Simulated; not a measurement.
# AgBr (Fm-3m): relaxing the cell for a phonon run

Wanted: the relaxed cell of AgBr (Fm-3m).

Main program and level: unnamed code; DFT PBE, scalar-relativistic, plane waves, PAW; PAW set soft_1.

The database entry behind the starting cell differs from later determinations by our own check (about 0.6 % short of the room-temperature cell), so it need not match the best structure at ambient conditions.

## Step 1: Set-up

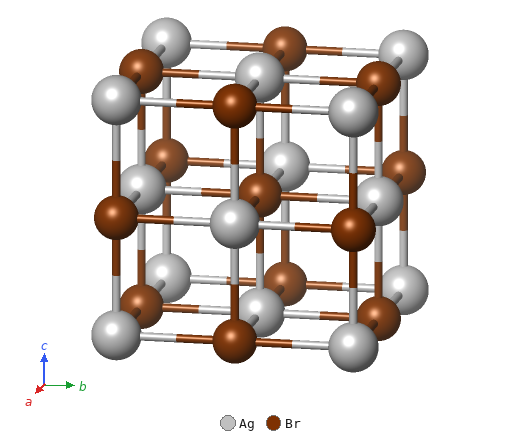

Start, viewed slightly off an axis; silver light grey, bromine brown. This picture shows the conventional cell, with its axes. Some periodic images of atoms are drawn too.

## Step 2: Probe on a coarse mesh

A quick single point on a coarse mesh tells whether the cell has a gap and how far it is from rest, which sets the k mesh and smearing that follow.

Input file input.yaml:

```yaml
crystal:
  lattice:
    - [0.0, 2.87015, 2.87015]
    - [2.87015, 0.0, 2.87015]
    - [2.87015, 2.87015, 0.0]
  atoms:
    - { symbol: Ag, position: [0.0, 0.0, 0.0] }
    - { symbol: Br, position: [0.5, 0.5, 0.5] }
kpoints:
  mp_grid: { grid: [6, 6, 6] }
hamiltonian:
  xc: pbe
  pseudopotentials: { kind: paw, paw: { folder: soft_1 } }
scf:
  occupations: { method: gaussian, width: 0.1 }
output:
  forces: true
  stress: true
  eigenvalues: true
```

Launch:

```sh
$ dft run input.yaml --threads 4 --pin off --max-ram 10240MiB --backend cpu --events-out ev --progress --plain --runs-dir out
```

Numbers of over 12 decimals in the logs are rounded to 6 here.

Log:

```text
Engine: dft, aarch64-unknown-linux-gnu
Pseudopotentials: kind: paw
Pseudopotential: Ag, paw, valence charge 19, recommended cutoff 420 eV (normal), soft_1/Ag.paw
Pseudopotential: Br, paw, valence charge 7, recommended cutoff 420 eV (normal), soft_1/Br.paw
Functional definition: PBE
  parameter kappa = 0.804
  parameter beta = 0.066725
  exchange = pbe_x(kappa = kappa, mu = beta*pi^2/3)
[...]
P = ⅓ Tr σ = 2.3617 GPa (23.617 kbar)
--- Band table (eV; the first three rows and the last of 16) ---
  k-point 0: bands = [... 9 lower, 5.3840, 6.2486, 6.2486, 6.2486, 8.8534, 18.1040, 18.1040, 18.1040]
  k-point 1: bands = [... 9 lower, 5.4578, 5.8529, 6.9516, 6.9516, 10.1650, 16.2284, 17.3287, 17.3287]
  k-point 2: bands = [... 9 lower, 5.6111, 5.9391, 7.8099, 7.8099, 11.6793, 14.8374, 15.6421, 15.6421]
  k-point 15: bands = [... 9 lower, 5.8014, 5.8036, 5.8762, 6.5471, 11.1970, 15.4474, 16.3838, 16.4513]
[key lines of the parts left out:]
SCF converged after 8 iterations
Free energy (F): -10374.421895 eV
Fermi energy:    8.532795 eV
```

It took 0.43 s on 4 threads of Arm Neoverse V1, shared host; peak memory 0.29 GiB; 1.2 s of CPU time.

This step gave:

```
pressure           : 2.362 GPa
volume per atom    : 23.64 Å³
gap on the k-mesh  : 0.6711 eV
direct gap on mesh : 2.605 eV
```

The coarse mesh shows a gap of 0.67 eV and a pressure of 2.4 GPa.

## Step 3: Bringing the structure to rest

Harmonic phonons are second derivatives at a point where the forces vanish, and they are wanted at zero stress, so atoms and cell are relaxed first.

input.yaml, the sections that differ from step 2:

```yaml
kpoints:
  mp_grid: { grid: [8, 8, 8] }
scf:
  occupations: { method: gaussian, width: 0.02 }
output:
  forces: true
  stress: true
  eigenvalues: true
  write_density: true
  write_potential: true
  elf: true
  volumetric_format: npy
relax:
  adjacent_minimum: "off"
  f_tol: 0.005
  max_steps: 80
  cell: { stress_tol: 0.05 }
# crystal, hamiltonian: as in step 2
```

Log:

```text
[...]
Crystal: 2 atoms, lattice volume = 47.287 Å³
Basis set: ecut = 420 eV, 941 PW (Γ), exchange–correlation on 60×60×60 points (8 copies of the dense FFT grid, shifted against one another)
Bands: 17, of which v1, the nominal top of the filled ones, is band 13 counted from 1 (12 counted from 0)
Symmetry: 48 space group operations
[...]
k-points: 29 of 512
[...]
SCF iter   1: F=—  HF=-10374.797944 eV  |F-HF|=—  |Δ(HF+E_count)|=         —  Δρ=4.38e-2  dr2=1.16e0  ethr=3.10e-3  ⟨swp⟩=5.2  Hψ=2280  notcnv=0
[...]
SCF iter   8: F=-10374.423162 eV  HF=-10374.423162 eV  |F-HF|=1.11e-8  |Δ(HF+E_count)|=   2.36e-7  Δρ=4.71e-6  dr2=1.22e-8  ethr=3.85e-10  ⟨swp⟩=8.9  Hψ=3418  notcnv=0
SCF 1 converged in 8 iterations: F = -10374.423162 eV  dr2 = 1.22e-8
[...]
relax step   1: F+E_penalty+E_count = -10374.42316203 eV  Δ(F+E_penalty+E_count) = +0.000e0 eV  max|allowed force component| = 3.721e-29 eV/Å  Δτ_max = 0.0000 Å  P = +2.342 GPa  Ω = 47.287 Å³  (8 SCF iters, dr2 threshold 1.00e-7 eV, accepted)
Crystal: 2 atoms, lattice volume = 50.290 Å³
[...]
iter 1 solved again at ethr=5.33e-6 eV; its pass at ethr=3.10e-3 eV (dr2=1.39e-3 eV) is discarded
[...]
SCF iter   6: F=-10374.439649 eV  HF=-10374.439649 eV  |F-HF|=4.01e-9  |Δ(HF+E_count)|=   2.19e-7  Δρ=4.03e-6  dr2=7.03e-9  ethr=7.69e-10  ⟨swp⟩=8.9  Hψ=3385  notcnv=0
SCF 2 converged in 6 iterations: F = -10374.439649 eV  dr2 = 7.03e-9
relax step   2: F+E_penalty+E_count = -10374.43964887 eV  Δ(F+E_penalty+E_count) = -1.649e-2 eV  max|allowed force component| = 2.222e-29 eV/Å  Δτ_max = 0.0000 Å  P = -0.333 GPa  Ω = 50.290 Å³  energy of the carried Pulay correction = -7.330e-4 eV  (6 SCF iters, dr2 threshold 2.00e-7 eV, accepted)
Crystal: 2 atoms, lattice volume = 49.895 Å³
[...]
SCF iter   4: F=-10374.440201 eV  HF=-10374.440201 eV  |F-HF|=3.09e-8  |Δ(HF+E_count)|=   6.98e-8  Δρ=1.76e-5  dr2=1.17e-7  ethr=7.69e-10  ⟨swp⟩=9.0  Hψ=3429  notcnv=0
SCF 3 converged in 4 iterations: F = -10374.440201 eV  dr2 = 1.17e-7
relax step   3: F+E_penalty+E_count = -10374.44020110 eV  Δ(F+E_penalty+E_count) = -5.522e-4 eV  max|allowed force component| = 2.860e-30 eV/Å  Δτ_max = 0.0000 Å  P = -0.038 GPa  Ω = 49.895 Å³  energy of the carried Pulay correction = -6.409e-4 eV  (4 SCF iters, dr2 threshold 2.00e-7 eV, accepted)
[...]
SCF iter   6: F=-10374.440791 eV  HF=-10374.440791 eV  |F-HF|=3.64e-12  |Δ(HF+E_count)|=   7.96e-9  Δρ=7.25e-8  dr2=1.26e-12  ethr=1.00e-12  ⟨swp⟩=4.0  Hψ=2447  notcnv=0
SCF 4 converged in 6 iterations: F = -10374.440791 eV  dr2 = 1.26e-12
relax step   4: F+E_penalty+E_count = -10374.44079113 eV  Δ(F+E_penalty+E_count) = -5.900e-4 eV  max|allowed force component| = 3.944e-30 eV/Å  Δτ_max = 0.0000 Å  P = -0.045 GPa  Ω = 49.895 Å³  stress off target by 4.48e-2 GPa  SCF on the basis re-selected at this cell (its energy is not comparable with the rows above)  (6 SCF iters)
basis re-selected at this cell: Δ(F+E_penalty+E_count) = -5.900e-4 eV, ΔP = -0.007 GPa vs the last step (what re-selecting the basis moved, of the pressure what is left beyond the Pulay correction that the steps carried, after the strain that the cell walked since its last selection, with what the two solves' SCF thresholds leave and, on support functions, any second-order correction that the steps lacked; it is no m [...]
SCF converged after 6 iterations
Free energy (F): -10374.440791 eV
[...]
Internal energy: -10374.440791 eV  (E = F + TS)
E sigma→0 (E₀):  -10374.440791 eV
Fermi energy:    7.647158 eV
[...]
--- Stress (GPa, compression-positive) ---
       -0.044815       0.000000       0.000000
        0.000000      -0.044815       0.000000
        0.000000       0.000000      -0.044815
  P = ⅓ Tr σ = -0.0448 GPa (-0.448 kbar)
--- Band table (eV; the first three rows and the last of 29) ---
  k-point 0: bands = [... 9 lower, 4.7226, 5.5587, 5.5587, 5.5587, 7.9907, 17.2389, 17.2389, 17.2389]
  k-point 1: bands = [... 9 lower, 4.7601, 5.2096, 5.9788, 5.9788, 8.7994, 15.9186, 16.8395, 16.8395]
  k-point 2: bands = [... 9 lower, 4.8529, 5.1646, 6.6099, 6.6099, 10.1239, 14.4599, 15.5530, 15.5530]
  k-point 28: bands = [... 9 lower, 5.0813, 5.1878, 5.1878, 5.9163, 11.0141, 14.4340, 14.9674, 14.9674]
--- Relaxed structure (3 steps of the walk, 3 accepted, 1 SCFs on fresh bases) ---
  F+E_penalty+E_count = -10374.44079113 eV   max|allowed force component| = 3.944e-30 eV/Å   (the final SCF, on the basis selected at the relaxed cell)
  cell:  # Å, volume = 49.8954 Å³
    - [0, 2.921977, 2.921977]
    - [2.921977, 0, 2.921977]
    - [2.921977, 2.921977, 0]
  atoms:
    - { symbol: Ag, position: [0, 0, 0] }
    - { symbol: Br, position: [0.5, 0.5, 0.5] }
```

Wall time 2.2 s (4 threads); peak memory 0.34 GiB.

The steps of the relaxation:

| step | energy less that of the first step (eV) | largest force component (eV/Å) | pressure (GPa) | volume (Å³) |
| --- | --- | --- | --- | --- |
| 1 | 0.0000 | 0.0000 | 2.34 | 47.29 |
| 2 | -0.0165 | 0.0000 | -0.33 | 50.29 |
| 3 | -0.0170 | 0.0000 | -0.04 | 49.90 |
| 4* | -0.0176 | 0.0000 | -0.04 | 49.90 |

Relaxation steps marked * repeat the geometry before them on a plane-wave basis chosen anew for their cell, so energy and pressure can jump there.

The run keeps the 48 symmetry operations that it works with, so distortions that break them were not tested.

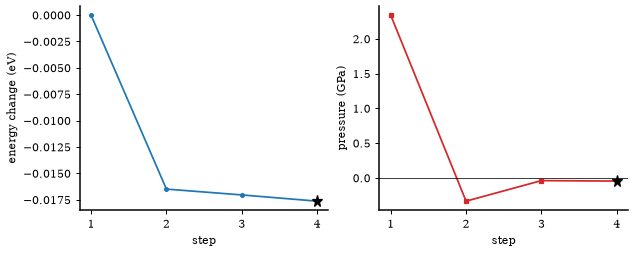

Energy and pressure along the relaxation. Stars mark steps on a basis chosen anew.

| conventional cell, symmetrised | before | after | change |
| --- | --- | --- | --- |
| a (Å) | 5.740 | 5.844 | +1.8 % |
| b (Å) | 5.740 | 5.844 | +1.8 % |
| c (Å) | 5.740 | 5.844 | +1.8 % |
| volume (Å³/atom) | 23.64 | 24.95 | +5.5 % |

Final coordinates:

```xyz
2
Lattice="0.0000 2.9220 2.9220 2.9220 0.0000 2.9220 2.9220 2.9220 0.0000" Properties=species:S:1:pos:R:3 pbc="T T T"
Ag    0.0000    0.0000    0.0000
Br    2.9220    2.9220    2.9220
```

Numbers from this step:

- pressure: -0.04481 GPa
- gap on the k-mesh: 0.6883 eV
- volume per atom: 24.95 Å³
- direct gap on mesh: 2.432 eV

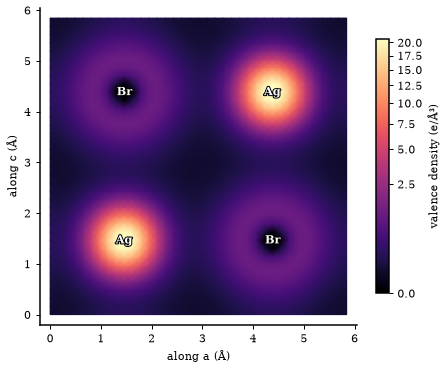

Valence density in the ac plane of the conventional cell at fractional y = 0.000, with atoms of Ag and Br within 0.2 Å of it. It is the smooth field of the valence electrons, not physical close to the nuclei. The map starts off the cell's origin, so that atoms lie inside it. The colour scale is stretched toward low values.

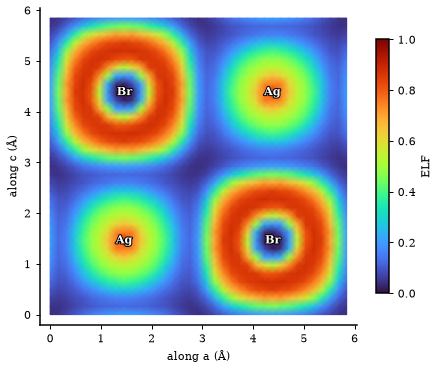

ELF in the ac plane of the conventional cell at fractional y = 0.000, with atoms of Ag and Br within 0.2 Å of it. It is the smooth field of the valence electrons, not physical close to the nuclei. The map starts off the cell's origin, so that atoms lie inside it.

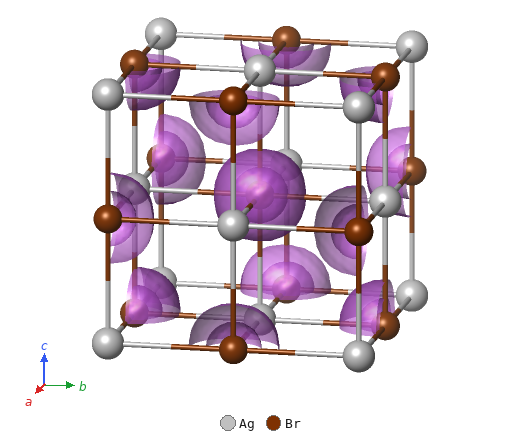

Surface of ELF = 0.8.

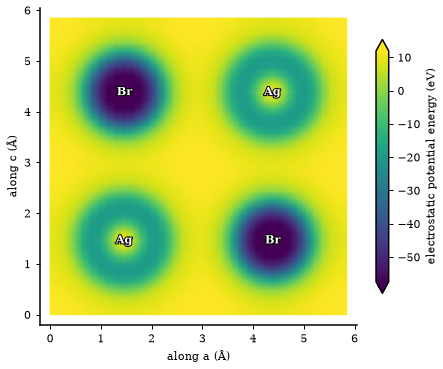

Electrostatic potential energy in the ac plane of the conventional cell at fractional y = 0.000, with atoms of Ag and Br within 0.2 Å of it. With pseudopotentials it is smooth inside the atoms' cores, unlike the true potential. The map starts off the cell's origin, so that atoms lie inside it.

In this step the volume went from 23.64 to 24.95 Å³/atom.

## Step 4: Relaxing to small forces for the phonons

Phonons need a cell at rest on their own settings, so the relaxation is repeated with tight tolerances on forces and stress on the k mesh and occupations of the first response run.

input.yaml, the sections that differ from step 3:

```yaml
crystal:
  lattice:
    - [0.0, 2.9219769137, 2.9219769137]
    - [2.9219769137, 0.0, 2.9219769137]
    - [2.9219769137, 2.9219769137, 0.0]
  atoms:
    - { symbol: Ag, position: [0.0, 0.0, 0.0] }
    - { symbol: Br, position: [0.5, 0.5, 0.5] }
scf:
  occupations: { method: fixed }
relax:
  adjacent_minimum: "off"
  f_tol: 0.001
  max_steps: 60
  cell: { stress_tol: 0.01 }
# kpoints, hamiltonian, output: as in step 3
```

Log:

```text
[...]
Crystal: 2 atoms, lattice volume = 49.895 Å³
Basis set: ecut = 420 eV, 941 PW (Γ), exchange–correlation on 60×60×60 points (8 copies of the dense FFT grid, shifted against one another)
Bands: 17, of which v1, the nominal top of the filled ones, is band 13 counted from 1 (12 counted from 0)
[... 1 set-up line as in the run before ...]
[...]
k-points: 29 of 512
[...]
k-point 28: bands = [... 9 lower, 5.0970, 5.2032, 5.2032, 5.9324, 11.0349, 14.4535, 14.9869, 14.9869]
--- Relaxed structure (2 steps of the walk, 2 accepted, 1 SCFs on fresh bases) ---
[...]
cell:  # Å, volume = 49.8353 Å³
    - [0, 2.920804, 2.920804]
    - [2.920804, 0.0, 2.920804]
    - [2.920804, 2.920804, 0]
  atoms:
    - { symbol: Ag, position: [0, 0, 0] }
    - { symbol: Br, position: [0.5, 0.5, 0.5] }
[key lines of the parts left out:]
SCF converged after 5 iterations
Free energy (F): -10374.440795 eV
Fermi energy:    7.321575 eV
P = ⅓ Tr σ = 0.0017 GPa (0.017 kbar)
```

Run time: 1.6 s. Hardware: 4 threads; peak memory 0.33 GiB; 5.1 s of CPU time.

Little changed from the start: no atom moved by 0.005 Å and no cell edge by 0.1 %.

This step gave:

```
pressure           : 0.001662 GPa
gap on the k-mesh  : 0.6878 eV
volume per atom    : 24.92 Å³
direct gap on mesh : 2.436 eV
```

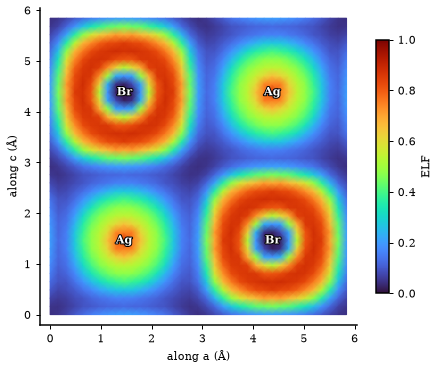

ELF in the ac plane of the conventional cell at fractional y = 0.000, with atoms of Ag and Br within 0.2 Å of it. It is the smooth field of the valence electrons, not physical close to the nuclei. The map starts off the cell's origin, so that atoms lie inside it.

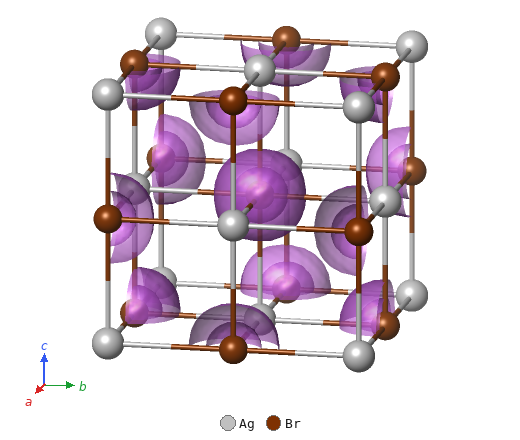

Surface of ELF = 0.8.

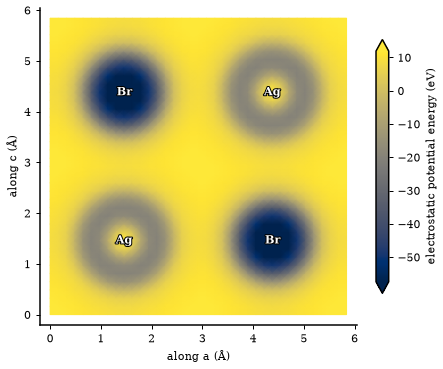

Electrostatic potential energy in the ac plane of the conventional cell at fractional y = 0.000, with atoms of Ag and Br within 0.2 Å of it. With pseudopotentials it is smooth inside the atoms' cores, unlike the true potential. The map starts off the cell's origin, so that atoms lie inside it.

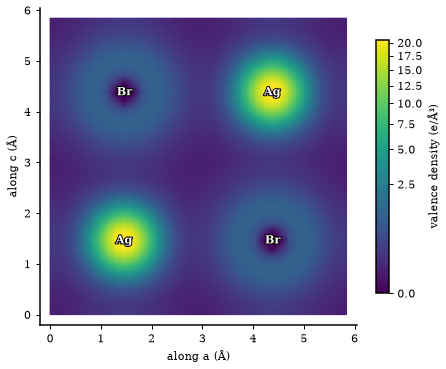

Valence density in the ac plane of the conventional cell at fractional y = 0.000, with atoms of Ag and Br within 0.2 Å of it. It is the smooth field of the valence electrons, not physical close to the nuclei. The map starts off the cell's origin, so that atoms lie inside it. The colour scale is stretched toward low values.

The forces vanish by symmetry and the pressure is 0.002 GPa, within the tolerances set. The cell now holds 24.92 Å³/atom.

## Step 5: What came out

| Item | Value |
| --- | --- |
| space group after relaxation (within 0.01 Å) | Fm-3m |
| lattice constant a | 5.842 Å |
| lattice constant b | 5.842 Å |
| lattice constant c | 5.842 Å |
| volume per atom | 24.9 Å³ |
| gap on the k-mesh | 0.688 eV |

What this shows: The forces vanish by symmetry and the pressure is 0.002 GPa, within the tolerances set. The cell now holds 24.92 Å³/atom. The relaxation keeps the symmetry of its start, so it says nothing on stability against lower symmetry.

[Logs are printed without paths, hosts, clocks, repeated set-up lines and the standing remarks that a program may print on its own settings, such as how far it seeks lower states.]

[Hosts, paths, dates, database ids (printed as entryN), source tags and the programs' standing remarks are cut or masked in the printed files.]
